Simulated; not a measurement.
# Geometry relaxation of MgRh

System: MgRh (Pm-3m, 2 atoms in the cell).
Method: DFT, r2SCAN, PAW with the program's default frozen-core files, scalar-relativistic, no spin polarisation.

The structure derives from an entry of the Crystallography Open Database. It belongs to a series of runs on one base structure; here: cell and atoms relaxed, PAW files. Figures and captions count atoms from 1; the log counts them from 0 in places.

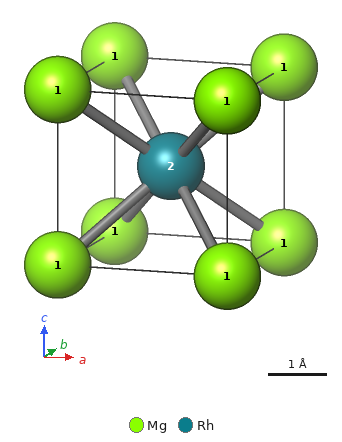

**Figure 1.** The structure as given in the input (ball-and-stick view of the cell of the calculation, seen slightly off an axis; atoms are numbered from 1 in the order of the input). An atom can appear more than once, as a periodic image. Near neighbours in the periodic cell (some may lie outside the picture): Mg has 8 Rh at 2.68 Å; Rh has 8 Mg at 2.68 Å.

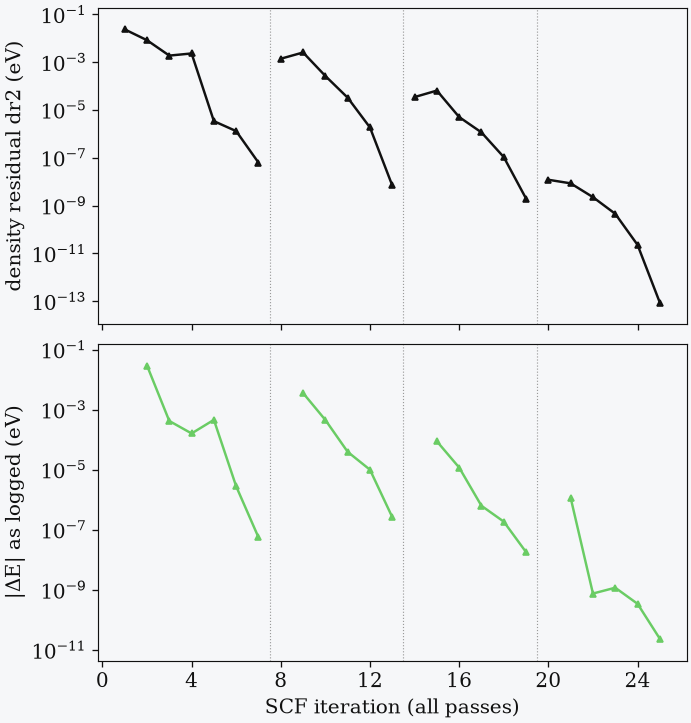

**Figure 2.** Convergence of the self-consistent field: density residual dr2 and size of the energy change against the SCF iteration. The dotted lines part the SCF passes of the relaxation: geometry steps, rejected trials and re-solves on a re-selected basis. The passes take 7, 6, 6 and 6 iterations.

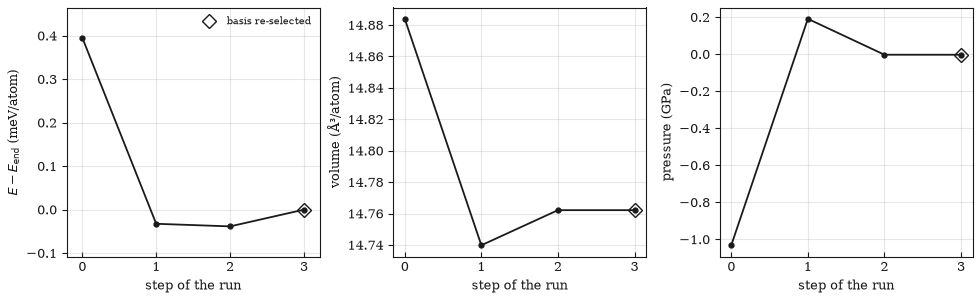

**Figure 3.** Progress of the relaxation, step by step (the first geometry is step 0 here and step 1 in the log). The energy falls by 0.4 meV per atom in 2 geometry steps. All forces vanish by symmetry, so only the cell relaxes. The pressure goes from −1.03 to 0.00 GPa. The atoms keep their places relative to the cell (all moves are under 0.005 Å). A last SCF at the same geometry on a re-selected plane-wave basis shifts the energy by +0.0 meV per atom.

The input and output of the run follow.

### Input file
```yaml
crystal:
  lattice:
    - [3.0992, 0.0, 0.0]
    - [0.0, 3.0992, 0.0]
    - [0.0, 0.0, 3.0992]
  atoms:
    - { symbol: Mg, position: [0.0, 0.0, 0.0] }
    - { symbol: Rh, position: [0.5, 0.5, 0.5] }
kpoints:
  mp_grid: { grid: [13, 13, 13] }
scf:
  occupations: { method: fermi_dirac, width: 0.05 }
hamiltonian:
  xc: r2scan
  pseudopotentials: { kind: paw }
output:
  forces: true
  stress: true
relax:
  f_tol: 0.005
  max_steps: 50
  cell: {}
```

Launched with:
```bash
dft run input.yaml --threads 1 --pin off --max-ram 2048MiB --backend cpu --events-out ev --progress --plain --runs-dir out
```

### Output
```
Engine: dft, aarch64-unknown-linux-gnu
Pseudopotentials: kind: paw
Pseudopotential: Mg, paw, valence charge 10, recommended cutoff 500 eV (meta_gga), Mg.paw
Pseudopotential: Rh, paw, valence charge 17, recommended cutoff 500 eV (meta_gga), Rh.paw
Functional definition: r2SCAN
  parameter k0 = 0.174
  parameter k1 = 0.065
  parameter a1 = 4.9479
  exchange = r2scan_x(k0 = k0, k1 = k1, a1 = a1)
  correlation = r2scan_c
Crystal: 2 atoms, lattice volume = 29.768 Å³
Basis set: ecut = 500 eV, 739 PW (Γ), exchange–correlation on 96×96×96 points (64 copies of the dense FFT grid, shifted against one another)
Bands: 18, of which v1, the nominal top of the filled ones, is band 14 counted from 1 (13 counted from 0)
Symmetry: 48 space group operations
Space group: Pm-3m (ITA 221), of the structure as read, at distance tolerance 3.1e-5 Å
k-points: 84 of 2197
Non-local potential: Mg, projectors of the file, l = 0: 3, l = 1: 2, l = 2: 1
Non-local potential: Rh, projectors of the file, l = 0: 3, l = 1: 2, l = 2: 2, l = 3: 1
PAW form: soft (Blöchl's): semilocal exchange-correlation on the pseudo side does not see the compensation charge
PAW frozen core: Mg, regenerated for the run's functional (the file was generated under x = pbe(κ = 0.804, μ = 0.2195149727645171), c = pbe(β = 0.06672455060314922))
PAW frozen core: Rh, regenerated for the run's functional (the file was generated under x = pbe(κ = 0.804, μ = 0.2195149727645171), c = pbe(β = 0.06672455060314922))
PAW one-centre angular grid: Mg, 302 points (default); XC on 224 Gauss nodes
PAW one-centre angular grid: Rh, 590 points (default); XC on 160 Gauss nodes
Initial density: superposition of atomic densities (neutral atoms: chi_scale 0, normalization atom), corrected by the library's trained network
Initial wavefunctions: pseudopotential atomic-orbital guess
Functional: x = r2scan, c = r2scan; τ floored in thin density (d = 2e-4 eV/Å³)
SCF iter   1: F=—  HF=-8342.586408 eV  |F-HF|=—  |Δ(HF+E_count)|=         —  Δρ=1.09e-2  dr2=2.35e-2  dr2_τ=1.57e-2  ethr=1.77e-3  ⟨swp⟩=5.3  Hψ=6763  notcnv=0
preconditioner: auto → none  [metal: Δε(μ)=0.028 eV  Ē_g=9.515 eV  σ=0.050 eV  W_gap=0.14  n_scr=6 (ndim 8)  ℏωp=22.6 eV  f_vac=0.000  D(μ)=0.95/eV (n_scr^D=6)  sad-step TF]
SCF iter   2: F=—  HF=-8342.615791 eV  |F-HF|=—  |Δ(HF+E_count)|=   2.94e-2  Δρ=6.34e-3  dr2=8.28e-3  dr2_τ=4.54e-4  ethr=8.72e-5  ⟨swp⟩=2.0  Hψ=3266  notcnv=0  defer=10
SCF iter   3: F=—  HF=-8342.615372 eV  |F-HF|=—  |Δ(HF+E_count)|=   4.19e-4  Δρ=2.52e-3  dr2=1.88e-3  dr2_τ=1.40e-4  ethr=3.06e-5  ⟨swp⟩=2.0  Hψ=2253  notcnv=0  defer=10
SCF iter   4: F=—  HF=-8342.615533 eV  |F-HF|=—  |Δ(HF+E_count)|=   1.61e-4  Δρ=2.44e-3  dr2=2.31e-3  dr2_τ=1.84e-4  ethr=6.96e-6  ⟨swp⟩=2.0  Hψ=2749  notcnv=0  defer=10
SCF iter   5: F=—  HF=-8342.615076 eV  |F-HF|=—  |Δ(HF+E_count)|=   4.57e-4  Δρ=2.08e-4  dr2=3.40e-6  dr2_τ=3.11e-7  ethr=6.96e-6  ⟨swp⟩=2.0  Hψ=1846  notcnv=0  defer=10
SCF iter   6: F=—  HF=-8342.615079 eV  |F-HF|=—  |Δ(HF+E_count)|=   2.79e-6  Δρ=5.47e-5  dr2=1.30e-6  dr2_τ=1.33e-7  ethr=1.26e-8  ⟨swp⟩=2.0  Hψ=2582  notcnv=0  defer=10
SCF iter   7: F=-8342.615079 eV  HF=-8342.615079 eV  |F-HF|=3.99e-8  |Δ(HF+E_count)|=   5.60e-8  Δρ=1.22e-5  dr2=6.25e-8  dr2_τ=3.21e-9  ethr=3.70e-10  ⟨swp⟩=3.6  Hψ=5849  notcnv=0
SCF 1 converged in 7 iterations: F = -8342.615079 eV  dr2 = 6.25e-8
  greatest PAW one-centre occupation: 1.000 electrons in one spin orbital (limit 2), on the Rh atom at site 1 (counted from 0), in its partial waves of l = 1
relax step   1: F+E_penalty+E_count = -8342.61507872 eV  Δ(F+E_penalty+E_count) = +0.000e0 eV  max|allowed force component| = 6.643e-29 eV/Å  Δτ_max = 0.0000 Å  P = -1.032 GPa  Ω = 29.768 Å³  (7 SCF iters, dr2 threshold 1.00e-7 eV, accepted)
Crystal: 2 atoms, lattice volume = 29.480 Å³
Initial density: handed on by an earlier stage of this run
Initial wavefunctions: those handed on with the density
iter 1 solved again at ethr=5.41e-6 eV; its pass at ethr=3.10e-3 eV (dr2=1.46e-3 eV) is discarded
SCF iter   1: F=—  HF=-8342.612876 eV  |F-HF|=—  |Δ(HF+E_count)|=         —  Δρ=1.90e-3  dr2=1.39e-3  dr2_τ=2.51e-3  ethr=5.41e-6  ⟨swp⟩=2.6  Hψ=8314  notcnv=0
preconditioner: auto → none  [metal: Δε(μ)=0.029 eV  Ē_g=9.540 eV  σ=0.050 eV  W_gap=0.14  n_scr=6 (ndim 8)  ℏωp=22.7 eV  f_vac=0.000  D(μ)=0.86/eV (n_scr^D=6)]
SCF iter   2: F=—  HF=-8342.616436 eV  |F-HF|=—  |Δ(HF+E_count)|=   3.56e-3  Δρ=2.68e-3  dr2=2.54e-3  dr2_τ=2.34e-4  ethr=5.15e-6  ⟨swp⟩=2.0  Hψ=2750  notcnv=0
SCF iter   3: F=—  HF=-8342.615984 eV  |F-HF|=—  |Δ(HF+E_count)|=   4.52e-4  Δρ=9.16e-4  dr2=2.64e-4  dr2_τ=7.68e-6  ethr=5.15e-6  ⟨swp⟩=2.0  Hψ=1740  notcnv=0
SCF iter   4: F=—  HF=-8342.615945 eV  |F-HF|=—  |Δ(HF+E_count)|=   3.93e-5  Δρ=3.12e-4  dr2=3.26e-5  dr2_τ=1.65e-6  ethr=9.77e-7  ⟨swp⟩=2.0  Hψ=1910  notcnv=0
SCF iter   5: F=—  HF=-8342.615935 eV  |F-HF|=—  |Δ(HF+E_count)|=   9.98e-6  Δρ=7.73e-5  dr2=1.85e-6  dr2_τ=6.96e-8  ethr=1.21e-7  ⟨swp⟩=2.2  Hψ=1907  notcnv=0
SCF iter   6: F=-8342.615935 eV  HF=-8342.615935 eV  |F-HF|=4.91e-9  |Δ(HF+E_count)|=   2.64e-7  Δρ=5.81e-6  dr2=6.92e-9  dr2_τ=2.07e-9  ethr=7.41e-10  ⟨swp⟩=3.0  Hψ=5910  notcnv=0
SCF 2 converged in 6 iterations: F = -8342.615935 eV  dr2 = 6.92e-9
relax step   2: F+E_penalty+E_count = -8342.61593480 eV  Δ(F+E_penalty+E_count) = -8.561e-4 eV  max|allowed force component| = 6.311e-30 eV/Å  Δτ_max = 0.0000 Å  P = +0.191 GPa  Ω = 29.480 Å³  energy of the carried Pulay correction = +8.973e-5 eV  (6 SCF iters, dr2 threshold 2.00e-7 eV, accepted)
Crystal: 2 atoms, lattice volume = 29.524 Å³
iter 1 solved again at ethr=1.29e-7 eV; its pass at ethr=3.10e-3 eV (dr2=3.48e-5 eV) is discarded
SCF iter   1: F=—  HF=-8342.615872 eV  |F-HF|=—  |Δ(HF+E_count)|=         —  Δρ=3.00e-4  dr2=3.46e-5  dr2_τ=6.12e-5  ethr=1.29e-7  ⟨swp⟩=2.5  Hψ=8097  notcnv=0
preconditioner: auto → none  [metal: Δε(μ)=0.029 eV  Ē_g=9.529 eV  σ=0.050 eV  W_gap=0.14  n_scr=6 (ndim 8)  ℏωp=22.7 eV  f_vac=0.000  D(μ)=0.88/eV (n_scr^D=6)]
SCF iter   2: F=—  HF=-8342.615960 eV  |F-HF|=—  |Δ(HF+E_count)|=   8.80e-5  Δρ=4.28e-4  dr2=6.46e-5  dr2_τ=5.94e-6  ethr=1.28e-7  ⟨swp⟩=2.0  Hψ=2554  notcnv=0
SCF iter   3: F=—  HF=-8342.615948 eV  |F-HF|=—  |Δ(HF+E_count)|=   1.18e-5  Δρ=1.29e-4  dr2=5.05e-6  dr2_τ=1.74e-7  ethr=1.28e-7  ⟨swp⟩=2.0  Hψ=1803  notcnv=0
SCF iter   4: F=—  HF=-8342.615947 eV  |F-HF|=—  |Δ(HF+E_count)|=   6.28e-7  Δρ=5.84e-5  dr2=1.15e-6  dr2_τ=5.69e-8  ethr=1.87e-8  ⟨swp⟩=2.0  Hψ=1980  notcnv=0
SCF iter   5: F=—  HF=-8342.615947 eV  |F-HF|=—  |Δ(HF+E_count)|=   1.87e-7  Δρ=1.81e-5  dr2=1.07e-7  dr2_τ=3.01e-9  ethr=4.26e-9  ⟨swp⟩=1.6  Hψ=1745  notcnv=0
SCF iter   6: F=-8342.615947 eV  HF=-8342.615947 eV  |F-HF|=1.63e-9  |Δ(HF+E_count)|=   1.81e-8  Δρ=2.56e-6  dr2=1.96e-9  dr2_τ=1.01e-10  ethr=3.38e-10  ⟨swp⟩=4.0  Hψ=4487  notcnv=0
SCF 3 converged in 6 iterations: F = -8342.615947 eV  dr2 = 1.96e-9
relax step   3: F+E_penalty+E_count = -8342.61594704 eV  Δ(F+E_penalty+E_count) = -1.224e-5 eV  max|allowed force component| = 2.317e-29 eV/Å  Δτ_max = 0.0000 Å  P = -0.003 GPa  Ω = 29.524 Å³  energy of the carried Pulay correction = +7.577e-5 eV  (6 SCF iters, dr2 threshold 9.13e-8 eV, accepted)
Initial wavefunctions: pseudopotential atomic-orbital guess (no wavefunctions were taken with the density)
iter 1 solved again at ethr=3.43e-8 eV; its pass at ethr=3.10e-3 eV (dr2=9.25e-6 eV) is discarded
SCF iter   1: F=—  HF=-8342.615871 eV  |F-HF|=—  |Δ(HF+E_count)|=         —  Δρ=1.42e-5  dr2=1.20e-8  dr2_τ=8.94e-8  ethr=3.43e-8  ⟨swp⟩=3.1  Hψ=10740  notcnv=0
SCF iter   2: F=—  HF=-8342.615870 eV  |F-HF|=—  |Δ(HF+E_count)|=   1.16e-6  Δρ=7.96e-6  dr2=8.50e-9  dr2_τ=1.91e-9  ethr=4.43e-11  ⟨swp⟩=2.0  Hψ=2657  notcnv=0
SCF iter   3: F=—  HF=-8342.615870 eV  |F-HF|=—  |Δ(HF+E_count)|=  7.55e-10  Δρ=4.98e-6  dr2=2.25e-9  dr2_τ=1.06e-9  ethr=3.15e-11  ⟨swp⟩=2.0  Hψ=1931  notcnv=0
SCF iter   4: F=—  HF=-8342.615870 eV  |F-HF|=—  |Δ(HF+E_count)|=   1.18e-9  Δρ=2.26e-6  dr2=4.52e-10  dr2_τ=2.02e-10  ethr=8.33e-12  ⟨swp⟩=1.7  Hψ=1860  notcnv=0
SCF iter   5: F=—  HF=-8342.615870 eV  |F-HF|=—  |Δ(HF+E_count)|=  3.44e-10  Δρ=4.81e-7  dr2=2.27e-11  dr2_τ=8.75e-12  ethr=1.68e-12  ⟨swp⟩=2.0  Hψ=1995  notcnv=0
SCF iter   6: F=-8342.615870 eV  HF=-8342.615870 eV  |F-HF|=3.64e-12  |Δ(HF+E_count)|=  2.36e-11  Δρ=4.84e-8  dr2=8.69e-14  dr2_τ=9.58e-14  ethr=1.00e-12  ⟨swp⟩=5.0  Hψ=6384  notcnv=0
SCF 4 converged in 6 iterations: F = -8342.615870 eV  dr2 = 8.69e-14
relax step   4: F+E_penalty+E_count = -8342.61586965 eV  Δ(F+E_penalty+E_count) = +7.740e-5 eV  max|allowed force component| = 6.147e-30 eV/Å  Δτ_max = 0.0000 Å  P = -0.003 GPa  Ω = 29.524 Å³  stress off target by 2.90e-3 GPa  SCF on the basis re-selected at this cell (its energy is not comparable with the rows above)  (6 SCF iters)
basis re-selected at this cell: Δ(F+E_penalty+E_count) = +7.740e-5 eV, ΔP = -0.000 GPa vs the last step (what re-selecting the basis moved, of the pressure what is left beyond the Pulay correction that the steps carried, after the strain that the cell walked since its last selection, with what the two solves' SCF thresholds leave and, on support functions, any second-order correction that the steps lacked; it is no measure of the basis error at this ecutwfc). This SCF's stress stands 2.90e-3 GPa from its target on what of the cell is left free (relax.cell.stress_tol is 5.00e-2 GPa) and its largest allowed force component is 6.15e-30 eV/Å (relax.f_tol is 5.00e-3 eV/Å): within both
SCF converged after 6 iterations
Free energy (F): -8342.615870 eV
Harris-Foulkes:  -8342.615870 eV  (|F-HF|=3.64e-12)
Internal energy: -8342.608163 eV  (E = F + TS)
E sigma→0 (E₀):  -8342.612017 eV
Entropy (-TS):   -0.007706 eV (-3.853 meV/atom)
Fermi energy:    13.918172 eV
--- Per-component energies (eV) ---
  E_band       = -492.247328
  E_kinetic    = 652.776747
  E_local      = -3244.057088  (includes V_loc(G=0)·N_el)
  E_nonlocal   = 453.649047
  E_hartree    = 1147.745192
  E_xc         = -244.817904
  E_vxc        = -355.663963  (∫ρ·V_xc dr)
  E_paw        = -3901.268706  (= ΣΔE_a)
  E_vpaw       = -318.989094  (= ΣTr[D̂ρ^β])
  E_aug_tail   = 0.000629  (compensation charges beyond the density's cutoff)
  E_vtau       = 24.546014  (kinetic-family band-sum trace: ∫τ·v_τ [+ j·A + Jᵃ·Aᵃ] dr)
  E_ewald      = -3206.239912
  E_core_change = -0.396168  (= ΣΔE_core)
  E_smearing   = -0.007706  (= −TS)
  E_closure    = 0.000000  (closes the sum)
  Σ components = -8342.615870   (vs F -8342.615870, Δ=0.00e0)
--- Forces (eV/Å), atoms counted from 1 ---
  atom   1  Mg    -0.00000000     0.00000000    -0.00000000
  atom   2  Rh    -0.00000000    -0.00000000     0.00000000
  max |Σ_I F_I| component: 1.30e-29 eV/Å
--- Stress (GPa, compression-positive) ---
       -0.002898       0.000000       0.000000
        0.000000      -0.002898      -0.000000
       -0.000000      -0.000000      -0.002898
  P = ⅓ Tr σ = -0.0029 GPa (-0.029 kbar)
--- Relaxed structure (3 steps of the walk, 3 accepted, 1 SCFs on fresh bases) ---
  F+E_penalty+E_count = -8342.61586965 eV   max|allowed force component| = 6.147e-30 eV/Å   (the final SCF, on the basis selected at the relaxed cell)
  cell:  # Å, volume = 29.5243 Å³
    - [3.0907225690746034, -6.419766481290786e-35, -1.6049416203226962e-35]
    - [-6.419766481290786e-35, 3.0907225690746034, -1.4043239177823593e-35]
    - [-1.6049416203226962e-35, -1.4043239177823593e-35, 3.0907225690746034]
  atoms:
    - { symbol: Mg, position: [2.0714269751146936e-35, 1.861047672959345e-36, 1.9419627891746617e-36] }
    - { symbol: Rh, position: [0.5, 0.5, 0.5] }
```

### Trajectory as extended XYZ (Å, eV, eV/Å), 4 frames, from step=1 to step=4
```
2
Lattice="3.0992 0.0000 0.0000 0.0000 3.0992 0.0000 0.0000 0.0000 3.0992" Properties=species:S:1:pos:R:3:forces:R:3 step=1 energy=-8342.61508 pressure_GPa=-1.03
Mg    0.0000    0.0000    0.0000    0.0000   0.0000   0.0000
Rh    1.5496    1.5496    1.5496    0.0000   0.0000   0.0000
2
Lattice="3.0892 0.0000 0.0000 0.0000 3.0892 0.0000 0.0000 0.0000 3.0892" Properties=species:S:1:pos:R:3:forces:R:3 step=2 energy=-8342.61593 pressure_GPa=0.19
Mg    0.0000    0.0000    0.0000    0.0000   0.0000   0.0000
Rh    1.5446    1.5446    1.5446    0.0000   0.0000   0.0000
2
Lattice="3.0907 0.0000 0.0000 0.0000 3.0907 0.0000 0.0000 0.0000 3.0907" Properties=species:S:1:pos:R:3:forces:R:3 step=3 energy=-8342.61595 pressure_GPa=-0.00
Mg    0.0000    0.0000    0.0000    0.0000   0.0000   0.0000
Rh    1.5454    1.5454    1.5454    0.0000   0.0000   0.0000
2
Lattice="3.0907 0.0000 0.0000 0.0000 3.0907 0.0000 0.0000 0.0000 3.0907" Properties=species:S:1:pos:R:3:forces:R:3 step=4 energy=-8342.61587 pressure_GPa=-0.00
Mg    0.0000    0.0000    0.0000    0.0000   0.0000   0.0000
Rh    1.5454    1.5454    1.5454    0.0000   0.0000   0.0000
```

### Results in brief

```json
{"quantity": "outcome", "value": "converged"}
{"quantity": "space group (tolerance 0.01 Å)", "value": "Pm-3m (221)"}
{"quantity": "electrons treated", "value": "27"}
{"quantity": "free energy", "value": "−8342.6159 eV"}
{"quantity": "Fermi energy", "value": "13.918 eV"}
{"quantity": "pressure", "value": "0.00 GPa"}
{"quantity": "final volume", "value": "29.52 Å³"}
{"quantity": "largest force (length of the vector) at the end", "value": "under 0.001 eV/Å"}
{"quantity": "final cell", "value": "a = 3.091 Å, b = 3.091 Å, c = 3.091 Å, α = 90.00°, β = 90.00°, γ = 90.00°"}
{"quantity": "hardware", "value": "1 thread of Arm Neoverse V2, 112 GiB of memory available, shared host"}
{"quantity": "wall time", "value": "17 s"}
{"quantity": "peak memory", "value": "0.39 GiB"}
```
